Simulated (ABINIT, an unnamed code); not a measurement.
# SiC (Moissanite 3C): elastic constants by linear response, part 2 of 3

How stiff is SiC (Moissanite 3C), and how do its ions respond?

ABINIT 10.8.3; DFT LDA, scalar-relativistic, plane waves, PseudoDojo norm-conserving pseudopotentials.

So far. Step 5 (Zone-centre response): The acoustic modes at Γ come out as far as 0.4 cm⁻¹ from zero, where they should vanish, a small numerical error; the Born charges miss their sum rule by 0.0015 e, which is good. The relaxed cell has a = 4.326 Å (conventional setting).

**6. Zone-centre analysis**

anaddb reads the merged derivatives, imposes the acoustic sum rule and charge neutrality, and adds the LO-TO term along chosen directions. Relaxed-ion constants follow from the clamped ones, the internal strain and the force constants.

anaddb.abi reads:

```
ddb_filepath "gamma_DDB"
output_file "anaddb.abo"
outdata_prefix "anaddb"
asr 1
chneut 1
enunit 2
eivec 1
nph1l 1
qph1l 0.0 0.0 0.0 1.0
dieflag 3
nph2l 3
qph2l 
    1.0 0.0 0.0 0.0
    0.0 0.0 1.0 0.0
    1.0 1.0 1.0 0.0
elaflag 3
instrflag 1
piezoflag 3
```

mrgddb.in reads:

```
gamma_DDB
merged
2
dfpt_gammao_DS2_DDB
gso_DDB
```

Launch:

```
mrgddb < mrgddb.in > mrgddb.log
OMP_NUM_THREADS=1 anaddb anaddb.abi > anaddb.log
```

anaddb.abo, the main output file:

```text
[banners, grids, parts of the stress and lines that vanish by symmetry left out]
-outvars_anaddb: echo values of input variables ----------------------

 Flags :
[...]
Dielectric Tensor and Effective Charges
[...]
Effective charge tensors after
[...]
Phonon wavevector (reduced coordinates) :  0.00000  0.00000  0.00000
 Phonon energies in Hartree :
[...]
Phonon energies in meV     :
-  0.000000E+00  0.000000E+00  0.000000E+00  9.893885E+01  9.893885E+01
-  9.893885E+01
 Phonon frequencies in cm-1    :
-  0.000000E+00  0.000000E+00  0.000000E+00  7.979957E+02  7.979957E+02
-  7.979957E+02
 Phonon frequencies in Thz     :
-  0.000000E+00  0.000000E+00  0.000000E+00  2.392331E+01  2.392331E+01
-  2.392331E+01
 Phonon energies in Kelvin  :
-  0.000000E+00  0.000000E+00  0.000000E+00  1.148138E+03  1.148138E+03
-  1.148138E+03
[...]
-  1  0.00000000E+00  5.98387031E-07  3.69884971E-03
-     0.00000000E+00  0.00000000E+00  0.00000000E+00
-  2  0.00000000E+00  5.98387147E-07  3.69885043E-03
-     0.00000000E+00  0.00000000E+00  0.00000000E+00
[...]
-  1  6.93582309E-07  3.69884965E-03 -5.98387036E-07
-     0.00000000E+00  0.00000000E+00  0.00000000E+00
-  2  6.93582443E-07  3.69885036E-03 -5.98387152E-07
-     0.00000000E+00  0.00000000E+00  0.00000000E+00
[...]
-  1  3.69884969E-03 -6.93582313E-07  0.00000000E+00
-     0.00000000E+00  0.00000000E+00  0.00000000E+00
-  2  3.69885041E-03 -6.93582447E-07  0.00000000E+00
-     0.00000000E+00  0.00000000E+00  0.00000000E+00
[...]
-  1  1.27335126E-07  4.90369541E-07 -2.41888527E-03
-     0.00000000E+00  0.00000000E+00  0.00000000E+00
-  2 -2.97749562E-07 -1.14663817E-06  5.65611432E-03
-     0.00000000E+00  0.00000000E+00  0.00000000E+00
[...]
-  1  1.05523755E-07 -2.41888527E-03 -4.90363986E-07
-     0.00000000E+00  0.00000000E+00  0.00000000E+00
-  2 -2.46747719E-07  5.65611432E-03  1.14662518E-06
-     0.00000000E+00  0.00000000E+00  0.00000000E+00
[...]
-  1  2.41888532E-03  1.05497939E-07  1.27356516E-07
-     0.00000000E+00  0.00000000E+00  0.00000000E+00
-  2 -5.65611443E-03 -2.46687353E-07 -2.97799578E-07
-     0.00000000E+00  0.00000000E+00  0.00000000E+00
[...]
-     1         -0.000000    -0.000000    -0.000000     0.000000
-     2         -0.000000    -0.000000     0.000000     0.000000
-     3         -0.000000     0.000000    -0.000000     0.000000
-     4          0.000188     0.000725    -3.573838     3.573838
-     5          0.000156    -3.573838    -0.000724     3.573838
-     6          3.573838     0.000156     0.000188     3.573838
[...]
-   1     Real    0.0000E+00  0.0000E+00  0.0000E+00  0.0000E+00  0.0000E+00  0.0000E+00  0.0000E+00
[...]
-   2     Real    0.0000E+00  0.0000E+00  0.0000E+00  0.0000E+00  0.0000E+00  0.0000E+00  0.0000E+00
[...]
-   3     Real    0.0000E+00  0.0000E+00  0.0000E+00  0.0000E+00  0.0000E+00  0.0000E+00  0.0000E+00
[...]
-   4     Real    1.3394E-12  1.9864E-11  4.8334E-04  5.1581E-12 -2.5444E-08 -9.7985E-08  4.8334E-04
[...]
-   5     Real    9.1986E-13  4.8334E-04  1.9864E-11 -2.1086E-08 -4.2745E-12  9.7984E-08  4.8334E-04
[...]
-   6     Real    4.8334E-04  9.1941E-13  1.3399E-12  2.1080E-08  2.5448E-08  1.1099E-12  4.8334E-04
[...]
Phonon at Gamma, with non-analyticity in the
[...]
Phonon energies in Hartree :
[...]
Phonon energies in meV     :
-  0.000000E+00  0.000000E+00  0.000000E+00  9.893885E+01  9.893885E+01
-  1.207322E+02
 Phonon frequencies in cm-1    :
-  0.000000E+00  0.000000E+00  0.000000E+00  7.979957E+02  7.979957E+02
-  9.737707E+02
 Phonon frequencies in Thz     :
-  0.000000E+00  0.000000E+00  0.000000E+00  2.392331E+01  2.392331E+01
-  2.919291E+01
 Phonon energies in Kelvin  :
-  0.000000E+00  0.000000E+00  0.000000E+00  1.148138E+03  1.148138E+03
-  1.401039E+03
[...]
-  1  0.00000000E+00  6.01152852E-07  3.69884971E-03
-     0.00000000E+00  0.00000000E+00  0.00000000E+00
-  2  0.00000000E+00  6.01152968E-07  3.69885043E-03
-     0.00000000E+00  0.00000000E+00  0.00000000E+00
[...]
Phonon at Gamma, with non-analyticity in the
[...]
Phonon energies in Hartree :
[...]
Phonon energies in meV     :
-  0.000000E+00  0.000000E+00  0.000000E+00  9.893885E+01  9.893885E+01
-  1.207322E+02
 Phonon frequencies in cm-1    :
-  0.000000E+00  0.000000E+00  0.000000E+00  7.979957E+02  7.979957E+02
-  9.737707E+02
 Phonon frequencies in Thz     :
-  0.000000E+00  0.000000E+00  0.000000E+00  2.392331E+01  2.392331E+01
-  2.919291E+01
 Phonon energies in Kelvin  :
-  0.000000E+00  0.000000E+00  0.000000E+00  1.148138E+03  1.148138E+03
-  1.401039E+03
[...]
Phonon at Gamma, with non-analyticity in the
[...]
Phonon energies in Hartree :
[...]
Phonon energies in meV     :
-  0.000000E+00  0.000000E+00  0.000000E+00  9.893885E+01  9.893885E+01
-  1.207322E+02
 Phonon frequencies in cm-1    :
-  0.000000E+00  0.000000E+00  0.000000E+00  7.979957E+02  7.979957E+02
-  9.737707E+02
 Phonon frequencies in Thz     :
-  0.000000E+00  0.000000E+00  0.000000E+00  2.392331E+01  2.392331E+01
-  2.919291E+01
 Phonon energies in Kelvin  :
-  0.000000E+00  0.000000E+00  0.000000E+00  1.148138E+03  1.148138E+03
-  1.401039E+03
[...]
-  1  8.04770578E-06 -3.69878168E-03 -2.09528841E-05
-     0.00000000E+00  0.00000000E+00  0.00000000E+00
-  2  8.04778600E-06 -3.69878232E-03 -2.09528095E-05
-     0.00000000E+00  0.00000000E+00  0.00000000E+00
[...]
-  1  3.69883612E-03  8.01349498E-06  6.06844252E-06
-     0.00000000E+00  0.00000000E+00  0.00000000E+00
-  2  3.69883676E-03  8.01341785E-06  6.06836501E-06
-     0.00000000E+00  0.00000000E+00  0.00000000E+00
[...]
-  1  4.58388297E-04  1.43451052E-03 -1.89289882E-03
-     0.00000000E+00  0.00000000E+00  0.00000000E+00
-  2 -1.07185597E-03 -3.35433664E-03  4.42619261E-03
-     0.00000000E+00  0.00000000E+00  0.00000000E+00
[...]
-  1  1.92108068E-03 -1.35751625E-03 -5.63564428E-04
-     0.00000000E+00  0.00000000E+00  0.00000000E+00
-  2 -4.49209066E-03  3.17429983E-03  1.31779083E-03
-     0.00000000E+00  0.00000000E+00  0.00000000E+00
[...]
Direction                     Dielectric constant
[...]
Elastic Tensor (clamped ion) (unit:10^2GP):
[...]
Elastic Tensor (relaxed ion) (unit:10^2GP):
[...]
Calculation of the tensor related to piezoelectric effetc
[...]
Proper piezoelectric constants (clamped ion) (unit:c/m^2)
[...]
Proper piezoelectric constants (relaxed ion) (unit:c/m^2)
[...]
0.00000000      0.04250944     -0.00000000
     -0.00000000     -0.00000000      0.04250941
-
```

Read from the output:

| Item | Value |
| --- | --- |
| mean static dielectric constant | 10.24 |
| highest mode moved by the LO-TO term | 973.8 cm⁻¹ |

No LO-TO term; unit eigenvectors of the mass-weighted matrix, from anaddb's displacements. Modes at Γ, with each element's share of the kinetic energy:

| mode | frequency (cm⁻¹) | symmetry | Si % | C % |
| --- | --- | --- | --- | --- |
| 1 | 0.0 | acoustic | 70 | 30 |
| 2 | 0.0 | acoustic | 70 | 30 |
| 3 | 0.0 | acoustic | 70 | 30 |
| 4 | 798.0 | T2 | 30 | 70 |
| 5 | 798.0 | T2 | 30 | 70 |
| 6 | 798.0 | T2 | 30 | 70 |

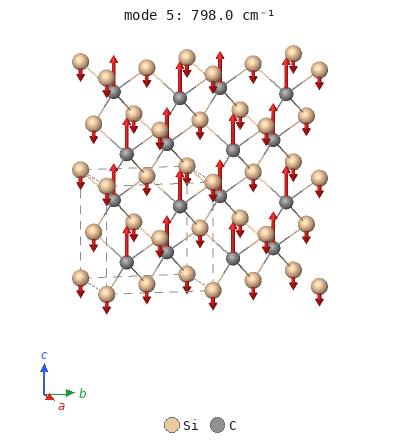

Displacement patterns of mode 5 at Γ; arrows are exaggerated. Bonds to atoms that aren't drawn are left out. 1×2×2 conventional cells are drawn. Some periodic images of atoms are drawn too.

Trace of the oscillator strength, degenerate modes summed. Infrared lines, with heights relative to the strongest:

| position (cm⁻¹) | lines merged | IR intensity, relative |
| --- | --- | --- |
| 798 | 3 | 100 |

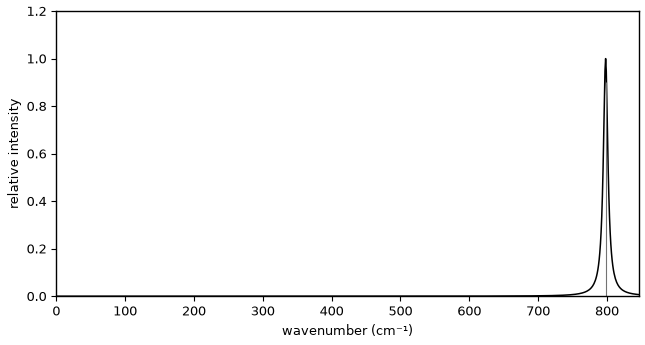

The infrared spectrum, broadened with Lorentzians of width 8 cm⁻¹; bars mark the lines.

Static dielectric tensor (ions relaxed, fixed cell):

```
10.24  0.00  0.00
 0.00 10.24  0.00
 0.00  0.00 10.24
```

C, clamped ions (GPa):

```
401.2 140.2 140.2   0.0   0.0   0.0
140.2 401.2 140.2   0.0   0.0   0.0
140.2 140.2 401.2   0.0   0.0   0.0
  0.0   0.0   0.0 284.2   0.0   0.0
  0.0   0.0   0.0   0.0 284.2   0.0
  0.0   0.0   0.0   0.0   0.0 284.2
```

C, relaxed ions (GPa):

```
401.2 140.2 140.2   0.0   0.0   0.0
140.2 401.2 140.2   0.0   0.0   0.0
140.2 140.2 401.2   0.0   0.0   0.0
  0.0   0.0   0.0 254.0   0.0   0.0
  0.0   0.0   0.0   0.0 254.0   0.0
  0.0   0.0   0.0   0.0   0.0 254.0
```

Piezoelectric e, clamped ions (C/m²). Tensor:

| field along | xx | yy | zz | yz | xz | xy |
| --- | --- | --- | --- | --- | --- | --- |
| x | 0 | 0 | 0 | -0.9053 | 0 | 0 |
| y | 0 | 0 | 0 | 0 | -0.9053 | 0 |
| z | 0 | 0 | 0 | 0 | 0 | -0.9053 |

Piezoelectric e, relaxed ions (C/m²). Tensor:

```csv
field along,xx,yy,zz,yz,xz,xy
x,0,0,0,0.0425,0,0
y,0,0,0,0,0.0425,0
z,0,0,0,0,0,0.0425
```

The rule moves no optical mode by more than 0.1 cm⁻¹.

**7. The same in the unnamed code**

A second program on the same cell, potentials, cutoff and meshes tests the implementation of the phonon response, not its convergence. Its field response is summed in its own way.

This step: DFT LDA, scalar-relativistic, plane waves, PseudoDojo norm-conserving pseudopotentials (unnamed code).

input.yaml reads:

```yaml
crystal:
  lattice:
    - [0.0, 2.1628372774, 2.1628372774]
    - [2.1628372774, 0.0, 2.1628372774]
    - [2.1628372774, 2.1628372774, 0.0]
  atoms:
    - { symbol: Si, position: [0.0, 0.0, 0.0] }
    - { symbol: C, position: [0.25, 0.25, 0.25] }
kpoints:
  mp_grid: { grid: [12, 12, 12] }
hamiltonian:
  xc: lda
  pseudopotentials: { kind: nc, accuracy: standard }
scf:
  occupations: { method: fixed }
output:
  eigenvalues: true
basis:
  ecutwfc: 1006.821
phonons:
  method: dfpt
  dielectric: true
  rigid_motions: translations
```

Launch:

```
dft run input.yaml --threads 8 --pin off --max-ram 16384MiB --backend cpu --events-out ev --progress --plain --runs-dir out
```

Output:

```text
Warning: basis.ecutwfc = 1006.821 eV is below the records' recommended 1115.666836 eV, and the density's cutoff is lower with it unless basis.ecutrho_ratio is high enough to keep the records' density cutoff: compare with a run at a higher cutoff
Engine: dft, aarch64-unknown-linux-gnu
Pseudopotentials: kind: nc
Pseudopotential: Si, nc, valence charge 4, recommended cutoff 435.38218 eV (normal), Si.nc.paw (PseudoDojo's, or run here from an input of PseudoDojo's; its table is named by hamiltonian.pseudopotentials.accuracy)
Pseudopotential: C, nc, valence charge 4, recommended cutoff 1115.666836 eV (normal), C.nc.paw (PseudoDojo's, or run here from an input of PseudoDojo's; its table is named by hamiltonian.pseudopotentials.accuracy)
Functional definition: SPW92
  exchange = slater_x
  correlation = pw_c
Crystal: 2 atoms, lattice volume = 20.235 Å³
Basis set: ecut = 1006.821 eV, 1459 PW (Γ), exchange–correlation on 64×64×64 points (8 copies of the dense FFT grid, shifted against one another)
Bands: 8, of which v1, the nominal top of the filled ones, is band 4 counted from 1 (3 counted from 0)
Symmetry: 24 space group operations
k-points: 280 of 1728 (irreducible under 4 space group operations, time reversal used)
Non-local potential: Si, projectors of the file, l = 0: 2, l = 1: 2, l = 2: 2
Non-local potential: C, projectors of the file, l = 0: 2, l = 1: 2
Initial density: superposition of atomic densities (chi_scale 0.1, normalization cell, long waves kept (reshape's long-wave potential 0.00 eV rms))
Initial wavefunctions: pseudopotential atomic-orbital guess
Functional: x = slater, c = lda
SCF iter   1: F=—  HF=-282.454891 eV  |F-HF|=—  |Δ(HF+E_count)|=         —  Δρ=1.48e-1  dr2=5.29e0  ethr=3.10e-3  ⟨swp⟩=4.6  Hψ=16002  notcnv=0  defer=524
preconditioner: auto → none  [insulator: Δε(μ)=3.439 eV  Ē_g=14.919 eV  n_scr=0 (ndim 8)  ℏωp=23.3 eV  f_vac=0.000  ε∞_Penn≈3.4]
SCF iter   2: F=—  HF=-280.834133 eV  |F-HF|=—  |Δ(HF+E_count)|=    1.62e0  Δρ=5.07e-2  dr2=3.33e-1  ethr=3.10e-3  ⟨swp⟩=3.1  Hψ=7331  notcnv=0  defer=526
SCF iter   3: F=—  HF=-280.740175 eV  |F-HF|=—  |Δ(HF+E_count)|=   9.40e-2  Δρ=1.93e-2  dr2=3.80e-2  ethr=3.10e-3  ⟨swp⟩=2.6  Hψ=4246  notcnv=0  defer=529
SCF iter   4: F=—  HF=-280.731160 eV  |F-HF|=—  |Δ(HF+E_count)|=   9.02e-3  Δρ=1.08e-3  dr2=1.14e-4  ethr=4.75e-4  ⟨swp⟩=2.0  Hψ=2661  notcnv=0  defer=539
SCF iter   5: F=—  HF=-280.731203 eV  |F-HF|=—  |Δ(HF+E_count)|=   4.38e-5  Δρ=1.72e-4  dr2=2.34e-6  ethr=1.42e-6  ⟨swp⟩=2.1  Hψ=3571  notcnv=0  defer=546
SCF iter   6: F=—  HF=-280.731203 eV  |F-HF|=—  |Δ(HF+E_count)|=   1.17e-7  Δρ=2.26e-5  dr2=5.39e-8  ethr=2.93e-8  ⟨swp⟩=2.0  Hψ=3138  notcnv=0  defer=10
SCF iter   7: F=—  HF=-280.731203 eV  |F-HF|=—  |Δ(HF+E_count)|=   7.99e-8  Δρ=2.20e-6  dr2=3.53e-10  ethr=6.73e-10  ⟨swp⟩=1.9  Hψ=3062  notcnv=0
SCF iter   8: F=-280.731203 eV  HF=-280.731203 eV  |F-HF|=1.42e-12  |Δ(HF+E_count)|=  8.99e-11  Δρ=1.49e-7  dr2=2.56e-12  ethr=1.25e-12  ⟨swp⟩=7.2  Hψ=13801  notcnv=0
SCF 1 converged in 8 iterations: F = -280.731203 eV  dr2 = 2.56e-12
NSCF: frozen V_eff on 1 k-points
DFPT response loops at Γ: preconditioner auto → none (the input reference at scf.mixing.eps_inf says where Resta's filter doesn't serve); β = 0.50; Broyden in place of MSR1
── the response to a field inside a basis, on 12×12×12 k-points: an SCF that follows is theirs, and a resumed run solves both again ──
Bands: 5, of which v1, the nominal top of the filled ones, is band 4 counted from 1 (3 counted from 0)
k-points: 182 of 1728 (irreducible under 6 space group operations, time reversal used)
Initial density: handed on by an earlier stage of this run
Initial wavefunctions: pseudopotential atomic-orbital guess (no wavefunctions were taken with the density)
Eigensolver: Dense (182 Hₖ)
SCF iter   1: F=—  HF=-280.732199 eV  |F-HF|=—  |Δ(HF+E_count)|=         —  Δρ=3.28e-4  dr2=1.78e-6  ethr=1.00e-1
preconditioner: auto → none  [insulator: Δε(μ)=1.473 eV  Ē_g=10.739 eV  n_scr=0 (ndim 8)  ℏωp=23.3 eV  f_vac=0.000  ε∞_Penn≈5.7]
SCF iter   2: F=—  HF=-280.732200 eV  |F-HF|=—  |Δ(HF+E_count)|=   1.33e-6  Δρ=1.66e-4  dr2=3.90e-7  ethr=2.22e-8
SCF iter   3: F=-280.732201 eV  HF=-280.732201 eV  |F-HF|=1.36e-8  |Δ(HF+E_count)|=   4.91e-7  Δρ=4.01e-5  dr2=6.71e-8  ethr=4.88e-9
SCF 1 converged in 3 iterations: F = -280.732201 eV  dr2 = 6.71e-8
DFPT response loops at Γ: mixed as the last ones told, above
SCF converged after 8 iterations
Free energy (F): -280.731203 eV
Harris-Foulkes:  -280.731203 eV  (|F-HF|=1.42e-12)
Internal energy: -280.731203 eV  (E = F + TS)
E sigma→0 (E₀):  -280.731203 eV
Fermi energy:    9.534346 eV
--- Per-component energies (eV) ---
  E_band       = 28.859161
  E_kinetic    = 162.495364
  E_local      = -92.272678  (includes V_loc(G=0)·N_el)
  E_nonlocal   = 8.012108
  E_hartree    = 31.218048
  E_xc         = -103.272098
  E_vxc        = -111.811716  (∫ρ·V_xc dr)
  E_ewald      = -286.911948
  E_smearing   = -0.000000  (= −TS)
  E_closure    = -0.000000  (closes the sum)
  Σ components = -280.731203   (vs F -280.731203, Δ=0.00e0)
--- Band table (eV; the first three rows and the last of 280) ---
  k-point 0: bands = ["-5.9664", "9.5343", "9.5343", "9.5343", "16.0849", "16.8919", "16.8919", "16.8919"]
  k-point 1: bands = ["-5.8278", "8.8132", "9.4382", "9.4382", "16.2628", "17.0692", "17.0692", "17.0852"]
  k-point 2: bands = ["-5.4158", "7.1641", "9.2005", "9.2005", "16.0429", "17.4117", "17.4117", "18.0271"]
  k-point 279: bands = ["-0.5041", "2.4591", "4.4113", "4.7351", "14.7192", "19.0914", "19.1142", "19.2803"]
--- Phonons (Γ-DFPT): 2 representative perturbations + reference, on 280 of 1728 k-points (Σ response iterations 6) ---
  k mesh reduced under 4 symmetry operations, with k and −k counted as one. Each operation leaves every solved perturbation unchanged. A smaller set is not considered because the run solves the response to a homogeneous field
  ASR residual: 1.011e-4 → 0.000e0 eV/Å²; symmetrization residual: 1.521e-9 eV/Å²
  ASR residual per site (eV/Å²): 4.26e-6 1.01e-4
  Γ frequencies (cm⁻¹): 0.00 0.00 0.00 798.01 798.01 798.01
  ε∞ (high-frequency dielectric tensor):
        6.869513    -0.000000     0.000000
       -0.000000     6.869513     0.000000
        0.000000     0.000000     6.869513
  ε⁰ (static dielectric tensor: ions relaxed, cell fixed):
       10.233248     0.000000     0.000000
        0.000000    10.233248    -0.000000
        0.000000    -0.000000    10.233248
  ε⁰ − ε∞ (ionic part):
        3.363735     0.000000     0.000000
        0.000000     3.363735    -0.000000
        0.000000    -0.000000     3.363735
  softest optical mode at Γ: 798.01 cm⁻¹; the repairs (sum rule, projections) moved no ω² at Γ by more than (1.51 cm⁻¹)²
  Born effective charges Z* (e; rows j = field, columns β = displacement):
    site 0:
         2.72230    0.00000    0.00000
        -0.00000    2.72230    0.00000
        -0.00000    0.00000    2.72230
    site 1:
        -2.72230   -0.00000   -0.00000
         0.00000   -2.72230   -0.00000
         0.00000   -0.00000   -2.72230
  Z* charge neutrality: 2.396e-4 e pre-enforcement
  solved inside a basis spanned on kpoints, on 12×12×12 k-points, its susceptibility summed on 16×16×16: ε∞ is read to err by 1.9e-2, Z* by 8.8e-3 e (field_mesh: kpoints solves on kpoints); Z* is corrected for what the basis lacks
  optical modes at Γ without the LO–TO term, one row a degenerate level:
      ω (cm⁻¹)  modes    IR ((D/Å)²/amu)
        798.01      3            60.9681
  optical modes at Γ + LO–TO along q̂ = [1.0000, 0.0000, 0.0000]:
      ω (cm⁻¹)  modes    IR ((D/Å)²/amu)
        798.01      2            40.6454
        973.99      1            20.3227
  optical modes at Γ + LO–TO along q̂ = [0.0000, 1.0000, 0.0000]:
      ω (cm⁻¹)  modes    IR ((D/Å)²/amu)
        798.01      2            40.6454
        973.99      1            20.3227
  optical modes at Γ + LO–TO along q̂ = [0.0000, 0.0000, 1.0000]:
      ω (cm⁻¹)  modes    IR ((D/Å)²/amu)
        798.01      2            40.6454
        973.99      1            20.3227
```

The job ended after 11 s (8 threads; peak memory 0.74 GiB).

Numbers from this step:

* sum-rule residual before enforcement: 1.01e-4 eV/Å²
* miss of the charge sum rule: 2.40e-4 e
* estimated error of the dielectric tensor: 0.01932
* estimated error of the Born charges: 0.008781 e
* highest optical zone-centre mode (no LO-TO term): 798.0 cm⁻¹
* lowest optical zone-centre mode: 798.0 cm⁻¹
* mean high-frequency dielectric constant: 6.870
* largest Born charge in size (third of the trace): 2.722 e
* mean static dielectric constant: 10.23
* highest mode moved by the LO-TO term: 974.0 cm⁻¹

Transverse modes. Infrared lines, with heights relative to the strongest:

```csv
position (cm⁻¹),label,"IR intensity ((D/Å)²/amu), degenerate modes summed, relative"
798,T2,100
```

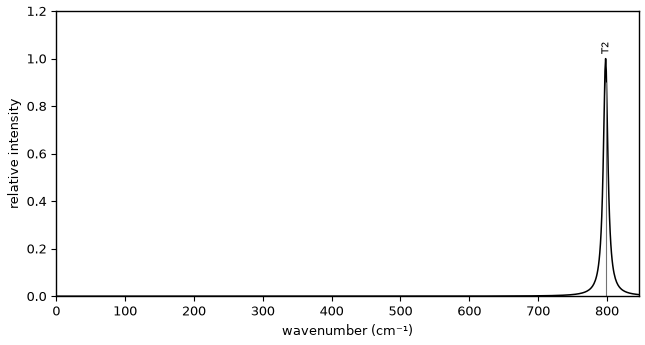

The infrared spectrum, broadened with Lorentzians of width 8 cm⁻¹; bars mark the lines.

**8. Side by side: ABINIT PseudoDojo and the unnamed code, PseudoDojo**

Worked out from the results:

- root-mean-square difference: 0.01 cm⁻¹
- largest difference: 0.01 cm⁻¹

Frequencies side by side, by row:

| q (reciprocal lattice) | mode | ABINIT PseudoDojo (cm⁻¹) | unnamed code, PseudoDojo (cm⁻¹) |
| --- | --- | --- | --- |
| 0 0 0 | 1 | 0 | 0 |
| 0 0 0 | 2 | 0 | 0 |
| 0 0 0 | 3 | 0 | 0 |
| 0 0 0 | 4 | 798 | 798 |
| 0 0 0 | 5 | 798 | 798 |
| 0 0 0 | 6 | 798 | 798 |

The two runs side by side. Further quantities:

```csv
quantity,ABINIT PseudoDojo,"unnamed code, PseudoDojo"
mean ε∞,6.88,6.869
"largest Born charge in size (e; the first before, the second after the charge sum rule)",2.723,2.722
summed IR intensity ((D/Å)²/amu),60.98,60.97
```

At the zone centre the largest difference (acoustic modes at Γ apart) is 0.001 % of the highest mode.

(Part 2 of 3 ends here.)

[Host names and launcher messages were left out of these logs when they were recorded.]

[Logs are printed without paths, hosts, clocks, repeated set-up lines and the standing remarks that a program may print on its own settings, such as how far it seeks lower states.]

[Hosts, paths, dates, database ids (printed as entryN), source tags and the programs' standing remarks are cut or masked in the printed files.]
